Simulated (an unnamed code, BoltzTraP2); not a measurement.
## Band extrema and thermoelectric coefficients of CdTe

Aim: where do the bands of CdTe have their extrema, how heavy are electrons and holes, and what Seebeck coefficient follows?

Calculated with the unnamed code; DFT LDA, scalar-relativistic, plane waves, PAW.

### 1. Starting point

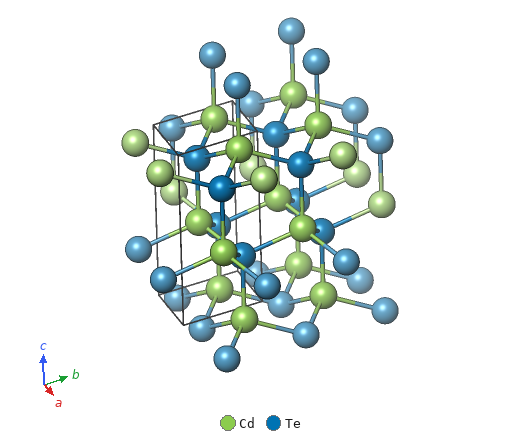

Start, viewed slightly off an axis; cadmium green, tellurium blue. 2×2×1 cells are drawn. Some periodic images of atoms are drawn too.

### 2. A first look on a coarse mesh

A coarse mesh with broad smearing shows cheaply whether there is a gap and how far the cell is from rest. The later settings follow from it.

Contents of input.yaml:

```yaml
crystal:
  lattice:
    - [4.633267, 0.0, 0.0]
    - [-2.316634, 4.012527, 0.0]
    - [0.0, 0.0, 7.602432]
  atoms:
    - { symbol: Cd, position: [0.333333, 0.666667, 0.000365] }
    - { symbol: Cd, position: [0.666667, 0.333333, 0.500365] }
    - { symbol: Te, position: [0.333333, 0.666667, 0.374635] }
    - { symbol: Te, position: [0.666667, 0.333333, 0.874635] }
kpoints:
  mp_grid: { grid: [6, 6, 4] }
hamiltonian:
  xc: lda
scf:
  occupations: { method: gaussian, width: 0.1 }
output:
  forces: true
  stress: true
  eigenvalues: true
```

Command:

```
> dft run input.yaml --threads 2 --pin off --max-ram 5120MiB --backend cpu --events-out ev --progress --plain --runs-dir out
```

Numbers of over 12 decimals in the logs are rounded to 6 here.

What it wrote:

```text
Warning: the atoms were moved onto the symmetric positions of the space group found under crystal.symmetry.tolerance 1.0e-5 (fractional; no operation is sought that the atoms, as they stand in a round, miss by more than twice it, and no atom is moved by as much as it), and the run uses the moved positions. Before a round's move an operation carried an atom to 4.63e-6 Å from where it should land, the largest such dist [...]
Engine: dft, aarch64-unknown-linux-gnu
Pseudopotentials: kind: paw
Pseudopotential: Cd, paw, valence charge 20, recommended cutoff 420 eV (normal), Cd.paw
Pseudopotential: Te, paw, valence charge 16, recommended cutoff 420 eV (normal), Te.paw
Functional definition: SPW92
  exchange = slater_x
  correlation = pw_c
Crystal: 4 atoms, lattice volume = 141.338 Å³
Basis set: ecut = 420 eV, 2779 PW (Γ)
Bands: 44, of which v1, the nominal top of the filled ones, is band 36 counted from 1 (35 counted from 0)
Symmetry: 12 space group operations
Space group: P63mc (ITA 186), of the structure as read, at distance tolerance 5.2e-5 Å
k-points: 21 of 144 (time reversal used)
Non-local potential: Cd, projectors of the file, l = 0: 3, l = 1: 2, l = 2: 2, l = 3: 1
Non-local potential: Te, projectors of the file, l = 0: 2, l = 1: 2, l = 2: 2, l = 3: 2
PAW form: soft (Blöchl's): semilocal exchange-correlation on the pseudo side does not see the compensation charge
PAW frozen core: Cd, regenerated for the run's functional, and the local potential with it (the file was generated under x = pbe(κ = 0.804, μ = 0.219515), c = pbe(β = 0.066725))
PAW frozen core: Te, regenerated for the run's functional, and the local potential with it (the file was generated under x = pbe(κ = 0.804, μ = 0.219515), c = pbe(β = 0.066725))
PAW one-centre angular grid: Cd, 590 points (default); XC on 64 Gauss nodes
PAW one-centre angular grid: Te, 590 points (default); XC on 64 Gauss nodes
Initial density: superposition of atomic densities (neutral atoms: chi_scale 0, normalization atom), corrected by the library's trained network
Initial wavefunctions: pseudopotential atomic-orbital guess
Functional: x = slater, c = lda
SCF iter   1: F=—  HF=-29891.526481 eV  |F-HF|=—  |Δ(HF+E_count)|=         —  Δρ=6.33e-3  dr2=4.26e-2  ethr=1.77e-3  ⟨swp⟩=7.6  Hψ=3746  notcnv=0
preconditioner: auto → Resta (q_TF=auto, 2.438 Å⁻¹)  ε∞=3.9  [insulator: Δε(μ)=0.391 eV  Ē_g=11.080 eV  σ=0.100 eV  W_gap=0.99  n_scr=34 (ndim 8)  ℏωp=18.7 eV  f_vac=0.200  D(μ)=0.00/eV (n_scr^D=0)  ε∞_Penn≈3.9]
SCF iter   2: F=—  HF=-29891.513233 eV  |F-HF|=—  |Δ(HF+E_count)|=   1.32e-2  Δρ=2.56e-3  dr2=8.34e-3  ethr=5.92e-5  ⟨swp⟩=2.3  Hψ=1647  notcnv=0
SCF iter   3: F=—  HF=-29891.511549 eV  |F-HF|=—  |Δ(HF+E_count)|=   1.68e-3  Δρ=7.84e-4  dr2=7.46e-4  ethr=1.16e-5  ⟨swp⟩=2.0  Hψ=1068  notcnv=0
automatic band count: iteration 3 solves 43 bands in place of 44: the levels show a gap, and the empty bands left out lie too high to hold charge; the band table lists the bands solved (type scf.n_extra_bands for more)
SCF iter   4: F=—  HF=-29891.511564 eV  |F-HF|=—  |Δ(HF+E_count)|=   1.46e-5  Δρ=2.05e-4  dr2=7.35e-5  ethr=1.04e-6  ⟨swp⟩=2.2  Hψ=1221  notcnv=0
SCF iter   5: F=—  HF=-29891.511580 eV  |F-HF|=—  |Δ(HF+E_count)|=   1.62e-5  Δρ=5.77e-5  dr2=8.27e-6  ethr=1.02e-7  ⟨swp⟩=2.7  Hψ=1362  notcnv=0
SCF iter   6: F=—  HF=-29891.511585 eV  |F-HF|=—  |Δ(HF+E_count)|=   4.79e-6  Δρ=1.41e-5  dr2=4.86e-7  ethr=1.15e-8  ⟨swp⟩=2.0  Hψ=1031  notcnv=0
SCF iter   7: F=-29891.511585 eV  HF=-29891.511585 eV  |F-HF|=1.26e-8  |Δ(HF+E_count)|=   2.97e-7  Δρ=2.91e-6  dr2=1.58e-8  ethr=1.39e-10  ⟨swp⟩=9.6  Hψ=3758  notcnv=0
SCF 1 converged in 7 iterations: F = -29891.511585 eV  dr2 = 1.58e-8
  greatest PAW one-centre occupation: 1.000 electrons in one spin orbital (limit 2), on the Cd atom at site 1 (counted from 0), in its partial waves of l = 0
SCF converged after 7 iterations
Free energy (F): -29891.511585 eV
Harris-Foulkes:  -29891.511585 eV  (|F-HF|=1.26e-8)
Internal energy: -29891.511575 eV  (E = F + TS)
E sigma→0 (E₀):  -29891.511580 eV
Entropy (-TS):   -0.000010 eV (-0.003 meV/atom)
Fermi energy:    6.864355 eV
--- Per-component energies (eV) ---
  E_band       = -1630.289968
  E_kinetic    = 1372.221465
  E_local      = -11048.121609  (includes V_loc(G=0)·N_el)
  E_nonlocal   = -527.696978
  E_hartree    = 5536.748177
  E_xc         = -597.190053
  E_vxc        = -650.563008  (∫ρ·V_xc dr)
  E_paw        = -16915.776785  (= ΣΔE_a)
  E_vpaw       = -1849.629228  (= ΣTr[D̂ρ^β])
  E_aug_tail   = -0.000371  (compensation charges beyond the density's cutoff)
  E_ewald      = -7714.585882
  E_core_change = 2.890460  (= ΣΔE_core)
  E_smearing   = -0.000010  (= −TS)
  E_closure    = 0.000000  (closes the sum)
  Σ components = -29891.511585   (vs F -29891.511585, Δ=0.00e0)
--- Forces (eV/Å), atoms counted from 1 ---
  atom   1  Cd     0.00000000    -0.00000000    -0.00762003
  atom   2  Cd    -0.00000000     0.00000000    -0.00762003
  atom   3  Te     0.00000000    -0.00000000     0.00761970
  atom   4  Te    -0.00000000     0.00000000     0.00761970
  max |Σ_I F_I| component: 6.59e-7 eV/Å
--- Stress (GPa, compression-positive) ---
       -2.728829      -0.000000       0.000000
        0.000000      -2.728829       0.000000
        0.000000       0.000000      -2.777202
  P = ⅓ Tr σ = -2.7450 GPa (-27.450 kbar)
--- Band table (eV; the first three rows and the last of 21) ---
  k-point 0: bands = [... 32 lower, 5.8896, 6.5656, 6.6401, 6.6401, 7.0737, 8.0852, 11.1199, 11.1199, ... 3 higher]
  k-point 1: bands = [... 32 lower, 5.9876, 5.9876, 6.5160, 6.5160, 8.1121, 8.2036, 11.0831, 11.2356, ... 3 higher]
  k-point 2: bands = [... 32 lower, 6.2390, 6.2390, 6.2390, 6.2390, 8.4406, 8.4406, 11.5701, 11.5701, ... 3 higher]
  k-point 20: bands = [... 32 lower, 4.2778, 4.2778, 5.5305, 5.5305, 9.3696, 9.3696, 11.5518, 11.5518, ... 3 higher]
```

Wall time 9.4 s (2 threads of Arm Neoverse N1, shared host); peak memory 0.39 GiB; 18 s of CPU time.

This step gave:

```yaml
free_energy: -29891.5116 eV
pressure: -2.745 GPa
energy_per_atom: -7472.8779 eV
volume_per_atom: 35.33 Å³
vbm_k: 0, 0, 0
cbm_k: 0, 0, 0
gap_on_the_ground_state_mesh: 0.4336 eV
direct_gap_on_the_ground_state_mesh: 0.4336 eV
```

The cell starts stretched (-2.7 GPa), and the mesh shows a gap of 0.43 eV.

### 3. Relaxation

Band edges move by tens of meV for each per cent of volume, so cell and ions are relaxed before anything is read from the bands.

input.yaml, the sections that differ from step 2:

```yaml
kpoints:
  mp_grid: { grid: [9, 9, 6] }
scf:
  occupations: { method: gaussian, width: 0.02 }
output:
  forces: true
  stress: true
  eigenvalues: true
  write_density: true
  write_potential: true
  elf: true
  volumetric_format: npy
relax:
  adjacent_minimum: "off"
  f_tol: 0.005
  max_steps: 80
  cell: { stress_tol: 0.05 }
# crystal, hamiltonian: as in step 2
```

What it wrote:

```text
[...]
Crystal: 4 atoms, lattice volume = 141.338 Å³
Basis set: ecut = 420 eV, 2779 PW (Γ)
Bands: 44, of which v1, the nominal top of the filled ones, is band 36 counted from 1 (35 counted from 0)
Symmetry: 12 space group operations
[...]
k-points: 48 of 486 (time reversal used)
[...]
SCF iter   1: F=—  HF=-29891.534159 eV  |F-HF|=—  |Δ(HF+E_count)|=         —  Δρ=6.39e-3  dr2=4.45e-2  ethr=1.77e-3  ⟨swp⟩=7.5  Hψ=8546  notcnv=0  defer=2
[...]
SCF iter   7: F=-29891.518684 eV  HF=-29891.518684 eV  |F-HF|=8.79e-9  |Δ(HF+E_count)|=   2.85e-7  Δρ=2.86e-6  dr2=1.46e-8  ethr=1.39e-10  ⟨swp⟩=14.5  Hψ=14927  notcnv=0
SCF 1 converged in 7 iterations: F = -29891.518684 eV  dr2 = 1.46e-8
[...]
relax step   1: F+E_penalty+E_count = -29891.51868360 eV  Δ(F+E_penalty+E_count) = +0.000e0 eV  max|allowed force component| = 9.755e-3 eV/Å  Δτ_max = 0.0000 Å  P = -2.750 GPa  Ω = 141.338 Å³  (7 SCF iters, dr2 threshold 1.00e-7 eV, accepted)
Crystal: 4 atoms, lattice volume = 126.438 Å³
Basis set: ecut = 420 eV, 2539 PW (Γ)
[...]
iter 1 solved again at ethr=8.42e-6 eV; its pass at ethr=3.10e-3 eV (dr2=6.06e-3 eV) is discarded
[...]
SCF iter   6: F=-29891.578083 eV  HF=-29891.578083 eV  |F-HF|=3.66e-8  |Δ(HF+E_count)|=   6.02e-7  Δρ=7.70e-6  dr2=9.35e-8  ethr=5.56e-10  ⟨swp⟩=11.5  Hψ=15627  notcnv=0
SCF 2 converged in 6 iterations: F = -29891.578083 eV  dr2 = 9.35e-8
relax step   2: F+E_penalty+E_count = -29891.57808331 eV  Δ(F+E_penalty+E_count) = -5.940e-2 eV  max|allowed force component| = 1.479e-2 eV/Å  Δτ_max = 0.0015 Å  P = +2.050 GPa  Ω = 126.438 Å³  energy of the carried Pulay correction = +2.506e-3 eV  (6 SCF iters, dr2 threshold 4.00e-7 eV, accepted)
Crystal: 4 atoms, lattice volume = 132.395 Å³
Basis set: ecut = 420 eV, 2587 PW (Γ)
[...]
SCF iter   6: F=-29891.608616 eV  HF=-29891.608616 eV  |F-HF|=9.84e-9  |Δ(HF+E_count)|=   1.13e-7  Δρ=2.62e-6  dr2=1.11e-8  ethr=5.56e-10  ⟨swp⟩=10.1  Hψ=14274  notcnv=0
SCF 3 converged in 6 iterations: F = -29891.608616 eV  dr2 = 1.11e-8
relax step   3: F+E_penalty+E_count = -29891.60861585 eV  Δ(F+E_penalty+E_count) = -3.053e-2 eV  max|allowed force component| = 6.522e-4 eV/Å  Δτ_max = 0.0019 Å  P = -0.255 GPa  Ω = 132.395 Å³  energy of the carried Pulay correction = +1.472e-3 eV  (6 SCF iters, dr2 threshold 4.00e-7 eV, accepted)
[...]
relax step   4: F+E_penalty+E_count = -29891.60932983 eV  Δ(F+E_penalty+E_count) = -7.140e-4 eV  max|allowed force component| = 1.806e-4 eV/Å  Δτ_max = 0.0000 Å  P = -0.011 GPa  Ω = 131.684 Å³  energy of the carried Pulay correction = +1.593e-3 eV  (4 SCF iters, dr2 threshold 1.65e-7 eV, accepted)
[...]
SCF iter   6: F=-29891.607675 eV  HF=-29891.607675 eV  |F-HF|=2.18e-11  |Δ(HF+E_count)|=  2.98e-10  Δρ=1.15e-7  dr2=2.68e-11  ethr=1.00e-12  ⟨swp⟩=5.1  Hψ=9888  notcnv=0
SCF 5 converged in 6 iterations: F = -29891.607675 eV  dr2 = 2.68e-11
relax step   5: F+E_penalty+E_count = -29891.60767461 eV  Δ(F+E_penalty+E_count) = +1.655e-3 eV  max|allowed force component| = 1.835e-4 eV/Å  Δτ_max = 0.0000 Å  P = -0.012 GPa  Ω = 131.684 Å³  stress off target by 1.22e-2 GPa  SCF on the basis re-selected at this cell (its energy is not comparable with the rows above)  (6 SCF iters)
basis re-selected at this cell: Δ(F+E_penalty+E_count) = +1.655e-3 eV, ΔP = -0.001 GPa vs the last step (what re-selecting the basis moved, of the pressure what is left beyond the Pulay correction that the steps carried, after the strain that the cell walked since its last selection, with what the two solves' SCF thresholds leave and, on support functions, any second-order correction that the steps lacked; it is no measure of the basis error at this ecutwfc). The dense FFT grid was sized anew with the basis: this SCF ran on 32×32×50 points, the steps before it on 32×32×54, so part of this shift can come from that change (see relax.cell in the input reference). [rest of the remark cut]
SCF converged after 6 iterations
Free energy (F): -29891.607675 eV
[...]
Internal energy: -29891.607675 eV  (E = F + TS)
E sigma→0 (E₀):  -29891.607675 eV
Fermi energy:    7.965238 eV
[...]
--- Forces (eV/Å), atoms counted from 1 ---
  atom   1  Cd     0.00000000     0.00000000     0.00018300
  atom   2  Cd    -0.00000000    -0.00000000     0.00018300
  atom   3  Te     0.00000000     0.00000000    -0.00018398
  atom   4  Te    -0.00000000    -0.00000000    -0.00018398
  max |Σ_I F_I| component: 1.95e-6 eV/Å
--- Stress (GPa, compression-positive) ---
       -0.012243      -0.000000      -0.000000
       -0.000000      -0.012243      -0.000000
       -0.000000      -0.000000      -0.010145
  P = ⅓ Tr σ = -0.0115 GPa (-0.115 kbar)
--- Band table (eV; the first three rows and the last of 48) ---
  k-point 0: bands = [... 32 lower, 6.7825, 7.5518, 7.6383, 7.6383, 8.2917, 9.1422, 12.0756, 12.0756, ... 4 higher]
  k-point 1: bands = [... 32 lower, 6.8326, 6.8326, 7.5718, 7.5718, 8.9617, 9.2004, 12.1303, 12.1303, ... 4 higher]
  k-point 2: bands = [... 32 lower, 6.9740, 6.9740, 7.3985, 7.3985, 9.3624, 9.5355, 12.1476, 12.2934, ... 4 higher]
  k-point 47: bands = [... 32 lower, 4.9637, 4.9637, 6.3727, 6.3727, 10.4330, 10.4330, 12.5087, 12.5087, ... 4 higher]
--- Relaxed structure (4 steps of the walk, 4 accepted, 1 SCFs on fresh bases) ---
  F+E_penalty+E_count = -29891.60767461 eV   max|allowed force component| = 1.835e-4 eV/Å   (the final SCF, on the basis selected at the relaxed cell)
  cell:  # Å, volume = 131.6842 Å³
    - [4.524480, 2.818971665127484e-7, 7.926358416170818e-18]
    - [-2.262240, 3.918314, -2.9747621584191485e-18]
    - [1.3005855211701017e-17, 1.8727292626000023e-18, 7.427893]
  atoms:
    - { symbol: Cd, position: [0.333333, 0.666667, 0.000422636] }
    - { symbol: Cd, position: [0.666667, 0.333333, 0.500423] }
    - { symbol: Te, position: [0.333333, 0.666667, 0.374577] }
    - { symbol: Te, position: [0.666667, 0.333333, 0.874577] }
```

It took 2.4 min on 2 threads; peak memory 0.51 GiB.

Relaxation path:

| step | energy less that of the first step (eV) | largest force component (eV/Å) | pressure (GPa) | volume (Å³) |
| --- | --- | --- | --- | --- |
| 1 | 0.0000 | 0.0098 | -2.75 | 141.34 |
| 2 | -0.0594 | 0.0148 | 2.05 | 126.44 |
| 3 | -0.0899 | 0.0007 | -0.26 | 132.39 |
| 4 | -0.0906 | 0.0002 | -0.01 | 131.68 |
| 5* | -0.0890 | 0.0002 | -0.01 | 131.68 |

Relaxation steps marked * repeat the geometry before them on a plane-wave basis chosen anew for their cell, so energy and pressure can jump there.

The run keeps the 12 symmetry operations that it works with, so distortions that break them were not tested.

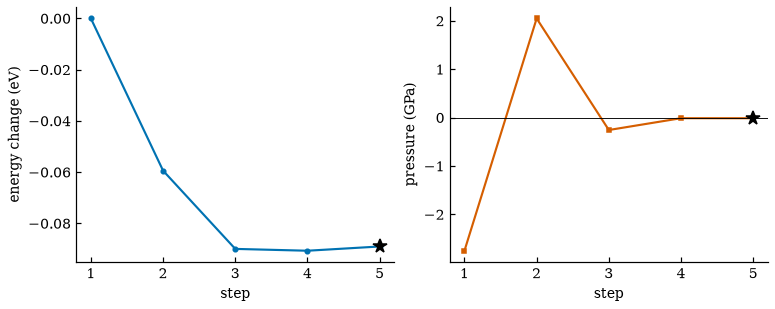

Energy and pressure along the relaxation. Stars mark steps on a basis chosen anew.

| conventional cell, symmetrised | before | after | change |
| --- | --- | --- | --- |
| a (Å) | 4.633 | 4.524 | -2.3 % |
| b (Å) | 4.633 | 4.524 | -2.3 % |
| c (Å) | 7.602 | 7.428 | -2.3 % |
| volume (Å³/atom) | 35.33 | 32.92 | -6.8 % |

Final coordinates:

```xyz
4
Lattice="4.5245 0.0000 0.0000 -2.2622 3.9183 0.0000 0.0000 0.0000 7.4279" Properties=species:S:1:pos:R:3 pbc="T T T"
Cd    0.0000    2.6122    0.0031
Cd    2.2622    1.3061    3.7171
Te    0.0000    2.6122    2.7823
Te    2.2622    1.3061    6.4963
```

Numbers from this step:

* free energy: -29891.6077 eV
* pressure: -0.01154 GPa
* energy per atom: -7472.9019 eV
* volume per atom: 32.92 Å³
* gap on the ground-state mesh: 0.6534 eV
* direct gap on the ground-state mesh: 0.6534 eV

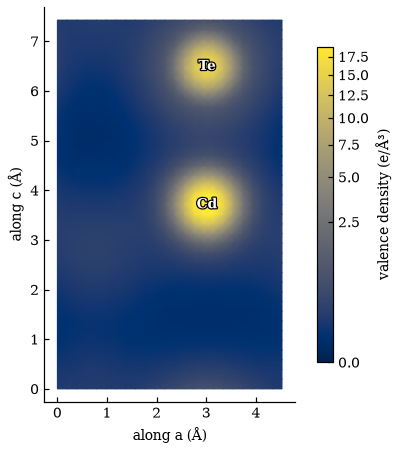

Valence density in the ac plane at fractional y = 0.333, with atoms of Cd and Te within 0.2 Å of it. It is the smooth field of the valence electrons, not physical close to the nuclei. The colour scale is stretched toward low values.

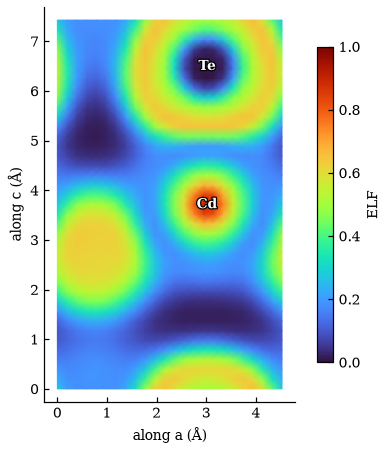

ELF in the ac plane at fractional y = 0.333, with atoms of Cd and Te within 0.2 Å of it. It is the smooth field of the valence electrons, not physical close to the nuclei.

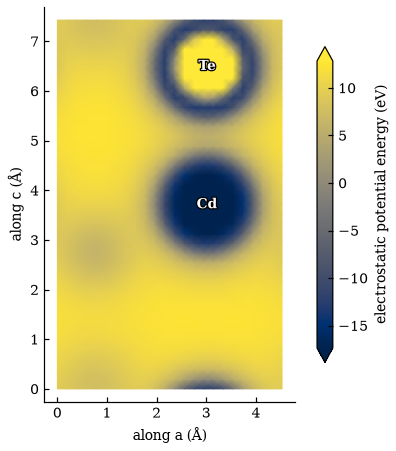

Electrostatic potential energy in the ac plane at fractional y = 0.333, with atoms of Cd and Te within 0.2 Å of it. With pseudopotentials it is smooth inside the atoms' cores, unlike the true potential.

The cell shrank by 6.8 % in volume.

(Continued in part 2 of 3.)

[Launcher and loader lines and one remark on files are left out of these logs.]

[Logs are printed without paths, hosts, clocks, repeated set-up lines and the standing remarks that a program may print on its own settings, such as how far it seeks lower states.]

[Hosts, paths, dates, database ids (printed as entryN), source tags and the programs' standing remarks are cut or masked in the printed files.]
